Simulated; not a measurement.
**GaP: single-point calculation**

- system: GaP (F-43m, 2 atoms in the cell)
- method: DFT, PBE, plane waves, PAW, no spin polarisation

The structure derives from an entry of the Crystallography Open Database. Some settings of this run were made unusual or wrong on purpose. Figures and captions count atoms from 1; the log counts them from 0 in places.

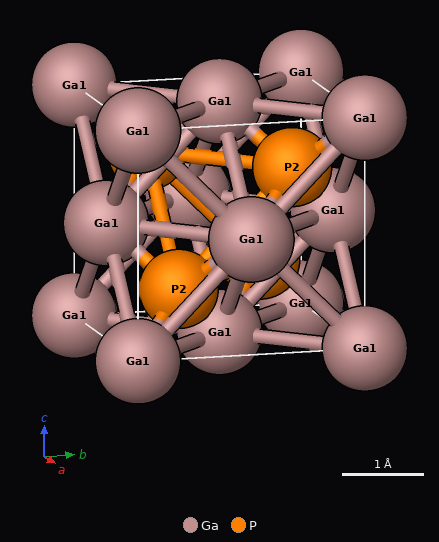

Figure 1. The input geometry (ball-and-stick view of the cell 4 times as large as that of the calculation, set on its symmetry axes, seen slightly off an axis; atoms are numbered from 1 in the order of the input). Near neighbours in the crystal (not all of them lie inside the picture): Ga has 12 Ga at 2.06 Å and 4 P at 1.26 Å; P has 4 Ga at 1.26 Å and 12 P at 2.06 Å.

### The input
```yaml
crystal:
  lattice:
    - [0.0, 1.45677325, 1.45677325]
    - [1.45677325, 0.0, 1.45677325]
    - [1.45677325, 1.45677325, 0.0]
  atoms:
    - { symbol: Ga, position: [0.0, 0.0, 0.0] }
    - { symbol: P, position: [0.25, 0.25, 0.25] }
basis:
  ecutwfc: 420
kpoints:
  mp_grid: { grid: [8, 8, 8] }
hamiltonian:
  xc: pbe
scf:
  occupations: { method: gaussian, width: 0.02 }
  max_iter: 75
output:
  forces: true
  eigenvalues: true
  stress: true
```

Command:
```bash
dft run input.yaml --threads 2 --pin off --max-ram 5120MiB --backend cpu --events-out ev --progress --plain --runs-dir out
```

### What the program printed
```
Engine: dft, aarch64-unknown-linux-gnu
Pseudopotentials: kind: paw
Pseudopotential: Ga, paw, valence charge 13, recommended cutoff 420 eV (normal), Ga.paw
Pseudopotential: P, paw, valence charge 5, recommended cutoff 420 eV (normal), P.paw
Functional definition: PBE
  parameter kappa = 0.804
  parameter beta = 0.06672455060314922
  exchange = pbe_x(kappa = kappa, mu = beta*pi^2/3)
  correlation = pbe_c(beta = beta)
Crystal: 2 atoms, lattice volume = 6.183 Å³
Basis set: ecut = 420 eV, 113 PW (Γ), exchange–correlation on 30×30×30 points (8 copies of the dense FFT grid, shifted against one another)
Bands: 13, of which v1, the nominal top of the filled ones, is band 9 counted from 1 (8 counted from 0)
Symmetry: 24 space group operations
Space group: F-43m (ITA 216), of the structure as read, at distance tolerance 1.8e-5 Å
k-points: 29 of 512 (time reversal used)
Non-local potential: Ga, projectors of the file, l = 0: 2, l = 1: 2, l = 2: 3, l = 3: 1
Non-local potential: P, projectors of the file, l = 0: 2, l = 1: 2, l = 2: 2
PAW form: soft (Blöchl's): semilocal exchange-correlation on the pseudo side does not see the compensation charge
PAW one-centre angular grid: Ga, 590 points (default); XC on 64 Gauss nodes
PAW one-centre angular grid: P, 110 points (default); XC on 64 Gauss nodes
Initial density: superposition of atomic densities (neutral atoms: chi_scale 0, normalization atom), corrected by the library's trained network
Initial wavefunctions: pseudopotential atomic-orbital guess
Functional: x = pbe(κ = 0.804, μ = 0.2195149727645171), c = pbe(β = 0.06672455060314922)
SCF iter   1: F=—  HF=-4431.074138 eV  |F-HF|=—  |Δ(HF+E_count)|=         —  Δρ=1.65e0  dr2=8.38e1  ethr=1.77e-3  ⟨swp⟩=20.4  Hψ=5856  notcnv=0
preconditioner: auto → LDOS  [insulator: Δε(μ)=0.337 eV  Ē_g=37.095 eV  σ=0.020 eV  W_gap=0.85  n_scr=0 (ndim 8)  ℏωp=63.4 eV  f_vac=0.052  D(μ)=1.81/eV (n_scr^D=50)  ε∞_Penn≈3.9  β→1.0]
SCF iter   2: F=—  HF=-4400.314654 eV  |F-HF|=—  |Δ(HF+E_count)|=    3.08e1  Δρ=5.55e-1  dr2=7.59e0  ethr=1.77e-3  ⟨swp⟩=11.4  Hψ=3046  notcnv=0  defer=5
preconditioner: auto → none  [insulator: Δε(μ)=0.094 eV  Ē_g=37.151 eV  σ=0.020 eV  W_gap=0.76  n_scr=0 (ndim 8)  ℏωp=63.4 eV  f_vac=0.001  D(μ)=1.18/eV (n_scr^D=14)  ε∞_Penn≈3.9  β→0.5]
SCF iter   3: F=—  HF=-4397.877429 eV  |F-HF|=—  |Δ(HF+E_count)|=    2.44e0  Δρ=1.09e-1  dr2=1.35e-1  ethr=1.77e-3  ⟨swp⟩=11.4  Hψ=2138  notcnv=0  defer=6
SCF iter   4: F=—  HF=-4397.964060 eV  |F-HF|=—  |Δ(HF+E_count)|=   8.66e-2  Δρ=6.86e-2  dr2=1.29e-1  ethr=7.50e-4  ⟨swp⟩=7.1  Hψ=1797  notcnv=0  defer=2
SCF iter   5: F=—  HF=-4397.823070 eV  |F-HF|=—  |Δ(HF+E_count)|=   1.41e-1  Δρ=9.71e-3  dr2=1.27e-3  ethr=7.14e-4  ⟨swp⟩=6.3  Hψ=1332  notcnv=0  defer=4
SCF iter   6: F=—  HF=-4397.825507 eV  |F-HF|=—  |Δ(HF+E_count)|=   2.44e-3  Δρ=1.36e-3  dr2=4.79e-5  ethr=7.08e-6  ⟨swp⟩=6.5  Hψ=1739  notcnv=0  defer=3
SCF iter   7: F=—  HF=-4397.825514 eV  |F-HF|=—  |Δ(HF+E_count)|=   6.79e-6  Δρ=1.87e-4  dr2=6.06e-7  ethr=2.66e-7  ⟨swp⟩=6.0  Hψ=1345  notcnv=0  defer=2
SCF iter   8: F=-4397.825517 eV  HF=-4397.825517 eV  |F-HF|=6.52e-8  |Δ(HF+E_count)|=   3.13e-6  Δρ=5.17e-5  dr2=6.78e-8  ethr=5.56e-10  ⟨swp⟩=36.7  Hψ=8076  notcnv=0
SCF 1 converged in 8 iterations: F = -4397.825517 eV  dr2 = 6.78e-8
  greatest PAW one-centre occupation: 1.009 electrons in one spin orbital (limit 2), on the Ga atom at site 0 (counted from 0), in its partial waves of l = 2
```

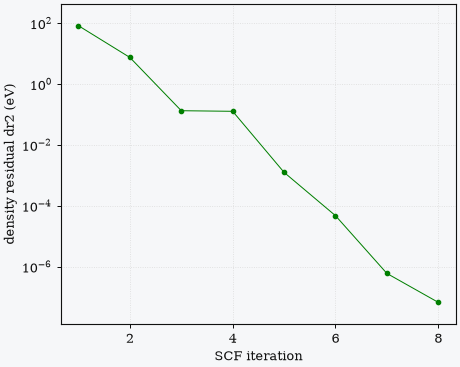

Figure 2. Convergence of the self-consistent field: density residual dr2 against the SCF iteration. The residual falls at every step.

```
SCF converged after 8 iterations
Free energy (F): -4397.825517 eV
Harris-Foulkes:  -4397.825517 eV  (|F-HF|=6.52e-8)
Internal energy: -4397.825241 eV  (E = F + TS)
E sigma→0 (E₀):  -4397.825379 eV
Entropy (-TS):   -0.000276 eV (-0.138 meV/atom)
Fermi energy:    66.032989 eV
--- Per-component energies (eV) ---
  E_band       = 702.332350
  E_kinetic    = 350.473086
  E_local      = -609.591006  (includes V_loc(G=0)·N_el)
  E_nonlocal   = 576.490901
  E_hartree    = 513.210942
  E_xc         = -186.402895
  E_vxc        = -186.995182  (∫ρ·V_xc dr)
  E_paw        = -2586.383339  (= ΣΔE_a)
  E_vpaw       = -454.456645  (= ΣTr[D̂ρ^β])
  E_aug_tail   = -0.000112  (compensation charges beyond the density's cutoff)
  E_ewald      = -2455.622818
  E_smearing   = -0.000276  (= −TS)
  E_closure    = -0.000000  (closes the sum)
  Σ components = -4397.825517   (vs F -4397.825517, Δ=0.00e0)
--- Forces (eV/Å), atoms counted from 1 ---
  atom   1  Ga    -0.00000000     0.00000000    -0.00000000
  atom   2  P      0.00000000     0.00000000     0.00000000
  max |Σ_I F_I| component: 7.03e-16 eV/Å
--- Stress (GPa, compression-positive) ---
     5963.893957      -0.000000      -0.000000
        0.000000    5963.893957       0.000000
       -0.000000       0.000000    5963.893957
  P = ⅓ Tr σ = 5963.8940 GPa (59638.940 kbar)
--- Band table (eV; the first three rows and the last of 29) ---
  k-point 0: bands = ["24.5113", "28.1608", "28.1608", "28.1608", "30.4609", "30.4609", "65.8803", "65.8803", "65.8803", "75.0608", "75.0608", "75.0608", "79.7514"]
  k-point 1: bands = ["25.3344", "28.3385", "28.3608", "28.3608", "30.3949", "30.3949", "61.6482", "65.9370", "65.9370", "74.3362", "75.6399", "75.6399", "78.7623"]
  k-point 2: bands = ["26.8460", "28.6035", "28.6035", "29.7055", "30.5549", "30.5549", "54.5244", "65.9441", "65.9441", "72.3219", "73.1830", "73.1830", "79.8866"]
  k-point 28: bands = ["26.7216", "28.0335", "29.0587", "30.7905", "31.6074", "45.9416", "48.7653", "50.9942", "51.0183", "73.2964", "74.8033", "76.3838", "78.0976"]
```

### Outcome

```tsv
quantity	value
outcome	converged
space group (tolerance 0.01 Å)	F-43m (216)
electrons treated	18
free energy	−4397.8255 eV
Fermi energy	66.033 eV
gap on the k-point mesh	none (metallic)
pressure	5963.89 GPa
largest force (length of the vector)	under 0.001 eV/Å
hardware	2 threads of Arm Neoverse V1, 24 GiB of memory available, shared host
wall time	0.84 s (CPU time 1.5 s)
peak memory	0.25 GiB
```

### What went wrong

A setting was made wrong on purpose: a lattice far too small (`crystal.lattice`). The atoms are squeezed together and the pressure is enormous. The program still converged, but the numbers can't be taken as results for the intended system.
